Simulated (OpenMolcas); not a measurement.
# Nb²⁺ among point charges: CASSCF levels and susceptibility, part 2 of 2

How does a field of 6 point charges split the states of Nb²⁺, and what χT follows?

OpenMolcas 26.06; ANO-RCC-VDZP, DKH2, active space 3 electrons in 5 orbitals (4d), orbitals: per spin and parity. Surroundings: 6 point charges of -1.5 e arranged as a tetragonal octahedron (D4h), 2.01 Å from the ion, with the axial distance 2.151 Å. The active orbitals were held to one l. The steps go on from the part before.

**5. State interaction with spin-orbit coupling**

Contents of a.inp:

```
&RASSI
NrOfJobIphs=2 10 40
1 2 3 4 5 6 7 8 9 10
1 2 3 4 5 6 7 8 9 10 11 12 13 14 15 16 17 18 19 20 21 22 23 24 25 26 27
28 29 30 31 32 33 34 35 36 37 38 39 40
IphNames
JOB001
JOB002
EJob
SpinOrbit
DIPRint=1.0
SOCoupling=1000.0
Subsets=2
Property=9
'ANGMOM' 1 'ANGMOM' 2 'ANGMOM' 3 'MLTPL  1' 1 'MLTPL  1' 2 'MLTPL  1' 3
'AMFI' 1 'AMFI' 2 'AMFI' 3
SOProperty=3
'ANGMOM' 1 'ANGMOM' 2 'ANGMOM' 3
```

On the command line:

```
OMP_NUM_THREADS=1 MOLCAS_MEM=1689 MOLCAS_PROJECT=a pymolcas a.inp > a.log
```

Standard output:

```text
SPIN-FREE ENERGIES:
  (Shifted by EMIN (a.u.) =      -3820.8691374955)

 SF State       Relative EMIN(au)   Rel lowest level(eV)    D:o, cm**(-1)      L_eff

     1             0.0000000000        0.0000000000              0.0000         2.9
    11             0.0513904680        1.3984058750          11278.9040         3.8
    12             0.0515039538        1.4014939806          11303.8113         3.8
    13             0.0515039538        1.4014939806          11303.8113         3.8
    14             0.0521597487        1.4193390678          11447.7416         3.8
    15             0.0542215132        1.4754425380          11900.2466         3.9
     2             0.0677507366        1.8435914627          14869.5679         2.9
     3             0.0677507366        1.8435914627          14869.5679         2.9
     4             0.0768761700        2.0919071545          16872.3691         2.9
    16             0.0770402284        2.0963714104          16908.3757         3.6
    17             0.0809817832        2.2036265809          17773.4470         3.5
    18             0.0809817832        2.2036265809          17773.4470         3.5
     5             0.0863202952        2.3488948939          18945.1150         1.9
     6             0.1122528422        3.0545554466          24636.6512         2.2
     7             0.1122528422        3.0545554466          24636.6512         2.2
    19             0.1135352343        3.0894511133          24918.1037         3.9
    20             0.1188953464        3.2353071934          26094.5123         4.2
    21             0.1188953464        3.2353071934          26094.5123         4.2
    22             0.1235793145        3.3627644597          27122.5245         4.6
    23             0.1237974043        3.3686989853          27170.3897         3.6
    24             0.1276430024        3.4733430412          28014.4009         3.7
    25             0.1276430024        3.4733430412          28014.4009         3.7
    26             0.1281525205        3.4872077345          28126.2272         4.1
    27             0.1336589247        3.6370446260          29334.7432         3.7
    28             0.1394004997        3.7932808402          30594.8733         2.7
    29             0.1540782762        4.1926834851          33816.2729         2.7
    30             0.1578881811        4.2963562788          34652.4503         3.9
    31             0.1578881811        4.2963562788          34652.4503         3.9
     9             0.1643416409        4.4719638665          36068.8211         2.1
     8             0.1643416409        4.4719638665          36068.8211         2.1
    10             0.1716826280        4.6717223027          37679.9815         2.3
    32             0.1723193921        4.6890495353          37819.7351         3.1
    33             0.1755977062        4.7782570070          38539.2418         2.7
    34             0.1755977062        4.7782570070          38539.2418         2.7
    35             0.1939712492        5.2782265823          42571.7684         2.5
    36             0.2038757734        5.5477424175          44745.5602         4.5
    37             0.2038757734        5.5477424175          44745.5602         4.5
    38             0.2077250155        5.6524856303          45590.3712         3.5
    39             0.2145808931        5.8390435639          47095.0624         4.5
    40             0.2203931981        5.9972044388          48370.7159         2.7
Eigenvalues of complex Hamiltonian:
   -----------------------------------
  (Shifted by EMIN (a.u.) =      -3820.8691374955)

 SO State       Relative EMIN(au)   Rel lowest level(eV)    D:o, cm**(-1)     J-value

     1            -0.0002260601        0.0000000000              0.0000         2.8
     2            -0.0002260601        0.0000000000              0.0000         2.8
     3            -0.0002216789        0.0001192190              0.9616         2.5
     4            -0.0002216789        0.0001192190              0.9616         2.5
     5             0.0504141363        1.3779899438          11114.2384         3.6
     6             0.0504141363        1.3779899438          11114.2384         3.6
     7             0.0505504255        1.3816985625          11144.1505         2.8
     8             0.0505504255        1.3816985625          11144.1505         2.8
     9             0.0516460091        1.4115109106          11384.6033         3.4
    10             0.0516460091        1.4115109106          11384.6033         3.4
    11             0.0521659712        1.4256598018          11498.7218         3.5
    12             0.0521659712        1.4256598018          11498.7218         3.5
    13             0.0538038939        1.4702299473          11858.2042         2.8
    14             0.0538038939        1.4702299473          11858.2042         2.8
    15             0.0666517325        1.8198374471          14677.9789         2.4
    16             0.0666517325        1.8198374471          14677.9789         2.4
    17             0.0673183357        1.8379766436          14824.2814         2.6
    18             0.0673183357        1.8379766436          14824.2814         2.6
    19             0.0680586867        1.8581226220          14986.7696         2.7
    20             0.0680586867        1.8581226220          14986.7696         2.7
    21             0.0689159938        1.8814511367          15174.9268         2.4
    22             0.0689159938        1.8814511367          15174.9268         2.4
    23             0.0767530532        2.0947083846          16894.9625         2.5
    24             0.0767530532        2.0947083846          16894.9625         2.5
    25             0.0768823578        2.0982269440          16923.3416         2.8
    26             0.0768823578        2.0982269440          16923.3416         2.8
    27             0.0773109639        2.1098899090          17017.4098         3.1
    28             0.0773109639        2.1098899090          17017.4098         3.1
    29             0.0801734512        2.1877821562          17645.6531         2.5
    30             0.0801734512        2.1877821562          17645.6531         2.5
    31             0.0815166342        2.2243320278          17940.4477         2.4
    32             0.0815166342        2.2243320278          17940.4477         2.4
    33             0.0864487818        2.3585426004          19022.9290         2.6
    34             0.0864487818        2.3585426004          19022.9290         2.6
    35             0.0866657725        2.3644472186          19070.5529         2.3
    36             0.0866657725        2.3644472186          19070.5529         2.3
    37             0.1112767388        3.0341457299          24472.0357         2.4
    38             0.1112767388        3.0341457299          24472.0357         2.4
    39             0.1122831283        3.0615309840          24692.9127         2.3
    40             0.1122831283        3.0615309840          24692.9127         2.3
    41             0.1124259251        3.0654166807          24724.2529         2.3
Weights of the five most important spin-orbit-free states for each spin-orbit state.

 SO State  Total energy (au)           Spin-free states, spin, and weights
 -------------------------------------------------------------------------------------------------------
    1        -0.000226       1 1.5  0.9970    2 1.5  0.0009    3 1.5  0.0009   16 0.5  0.0005   26 0.5  0.0002
    2        -0.000226       1 1.5  0.9970    2 1.5  0.0009    3 1.5  0.0009   16 0.5  0.0005   26 0.5  0.0002
    3        -0.000222       1 1.5  0.9972    4 1.5  0.0009    3 1.5  0.0004    2 1.5  0.0004   17 0.5  0.0003
    4        -0.000222       1 1.5  0.9972    4 1.5  0.0009    3 1.5  0.0004    2 1.5  0.0004   18 0.5  0.0003
    5         0.050414      13 0.5  0.4938   12 0.5  0.4938    5 1.5  0.0044   16 0.5  0.0041    4 1.5  0.0011
    6         0.050414      13 0.5  0.4938   12 0.5  0.4938    5 1.5  0.0044   16 0.5  0.0041    4 1.5  0.0011
    7         0.050550      11 0.5  0.8098   12 0.5  0.0850   13 0.5  0.0850    2 1.5  0.0085    3 1.5  0.0085
    8         0.050550      11 0.5  0.8098   12 0.5  0.0850   13 0.5  0.0850    2 1.5  0.0085    3 1.5  0.0085
    9         0.051646      14 0.5  0.9789    4 1.5  0.0074    3 1.5  0.0043    2 1.5  0.0043   16 0.5  0.0018
   10         0.051646      14 0.5  0.9789    4 1.5  0.0074    3 1.5  0.0043    2 1.5  0.0043   16 0.5  0.0018
   11         0.052166      13 0.5  0.4064   12 0.5  0.4064   11 0.5  0.1620   15 0.5  0.0127    3 1.5  0.0030
   12         0.052166      13 0.5  0.4064   12 0.5  0.4064   11 0.5  0.1620   15 0.5  0.0127    3 1.5  0.0030
```

Time for these steps: 8.7 s (1 thread, shared host).

States without spin-orbit coupling:

```
state  degeneracy  E (cm-1)  free-ion L (%)
  4B1           1         0         F (100)
  2A1           1     11279          G (59)
   2E           2     11304          H (36)
  2B1           1     11448          G (59)
  2A2           1     11900          H (38)
   4E           2     14870          F (97)
  4B2           1     16872         F (100)
  2B2           1     16908          D (48)
   2E           2     17773          D (44)
  4A2           1     18945          P (62)
   4E           2     24637          F (55)
  2A1           1     24918          G (98)
   2E           2     26095          H (48)
  2A2           1     27123          H (78)
  2B1           1     27170          D (47)
   2E           2     28014          G (37)
  2B2           1     28126          G (55)
  2A1           1     29335          H (50)
  2A2           1     30595          P (44)
  2B2           1     33816          F (55)
   2E           2     34652          H (50)
   4E           2     36069          P (52)
  4A2           1     37680          F (62)
  2B1           1     37820          F (86)
```

With spin-orbit coupling:

```csv
E (cm-1),Degeneracy,Label,2S+1,g
0.0,2,E3/2,4,1.92 3.83 3.83
1.0,2,E1/2,4,0.00 0.00 5.77
11114,2,E3/2,2,0.12 0.12 4.02
11144,2,E1/2,2,0.40 0.40 1.39
11385,2,E3/2,2,1.67 1.67 2.01
11499,2,E1/2,2,0.03 1.69 1.69
11858,2,E1/2,2,2.24 2.27 2.27
14678,2,E3/2,4,1.27 1.27 3.64
14824,2,E3/2,4,0.10 1.11 1.11
14987,2,E1/2,4,0.46 0.46 3.73
15175,2,E1/2,4,0.20 0.20 7.56
16895,2,E1/2,4,0.01 0.01 5.96
16923,2,E3/2,4,2.01 3.46 3.46
17017,2,E3/2,2,1.72 1.72 1.89
17646,2,E1/2,2,0.12 0.12 0.25
17940,2,E3/2,2,0.06 0.06 3.94
19023,2,E1/2,4,1.98 4.07 4.07
19071,2,E3/2,4,0.02 0.02 5.89
24472,2,E1/2,4,2.58 2.58 3.61
24693,2,E1/2,4,0.07 2.94 2.94
24724,2,E3/2,4,0.25 3.11 3.11
24730,2,E3/2,4,3.27 3.27 3.76
25139,2,E1/2,2,2.57 2.67 2.67
26057,2,E1/2,2,0.13 0.13 3.38
```

The table of states holds 24 of 37 computed; the rest, higher up, is left out. Principal g values are given for doublets only; a zero marks a field direction without first-order Zeeman splitting.

Powder χT (cm³ K/mol): 1.70 at 2 K, 1.72 at 5 K, 1.72 at 10 K, 1.73 at 20 K, 1.73 at 50 K, 1.74 at 100 K, 1.74 at 150 K, 1.75 at 200 K, 1.75 at 250 K, 1.76 at 300 K.

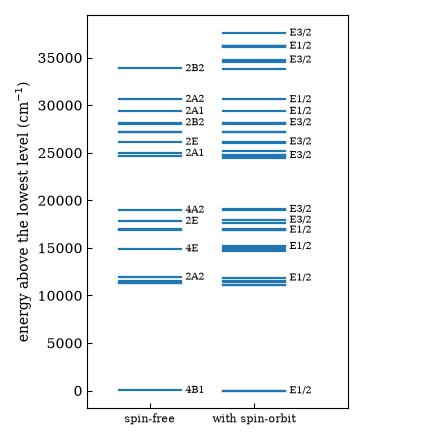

The states in the field without (left) and with (right) spin-orbit coupling.

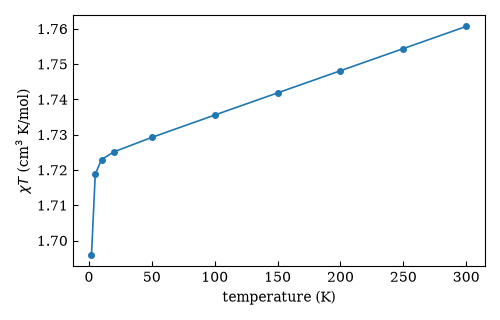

χT against temperature.

Orbitals of the lowest block (energies include the constant potential of the surroundings):

```csv
shell,space,energy (hartree),mean occupation,⟨r²⟩ (bohr²)
1s,inactive,-699.6559,2.000,0.00172
2s,inactive,-99.2317,2.000,0.0292
2p,inactive,-88.2480,6.000,0.0231
3s,inactive,-16.4150,2.000,0.222
3p,inactive,-12.7144,6.000,0.228
3d,inactive,-6.6469,10.000,0.224
4s,inactive,-1.0681,2.000,1.53
4p,inactive,0.0167,6.000,1.91
4d,RAS2,,3.000,5.13
```

**6. Outcome**

The summary covers parts 1 to 2.

| quantity | value |
| --- | --- |
| method | CASSCF |
| spin-free ground state | 4B1, 1-fold in its orbital part |
| first state of the same spin within the active space | 4E at 14900 cm⁻¹ |
| lowest level | 2-fold E3/2, g = 1.92, 3.83, 3.83 |
| next level | 1.0 cm⁻¹ |
| χT at 300 K | 1.76 cm³ K/mol |
| effective moment at 300 K | 3.75 μB |

In words: The spin-free ground state (4B1) comes to 100 % from free-ion F terms and keeps the highest spin of the shell. χT at 300 K is 1.76, against 1.88 cm³ K/mol for the spin alone; near agreement at one temperature doesn't show that the orbital moment is quenched. The field of point charges can differ much from that of real complexes. This is an electrostatic model: the charges have no orbitals.

The OpenMolcas run behind this took 8.7 s of wall time on one thread (processor not recorded).
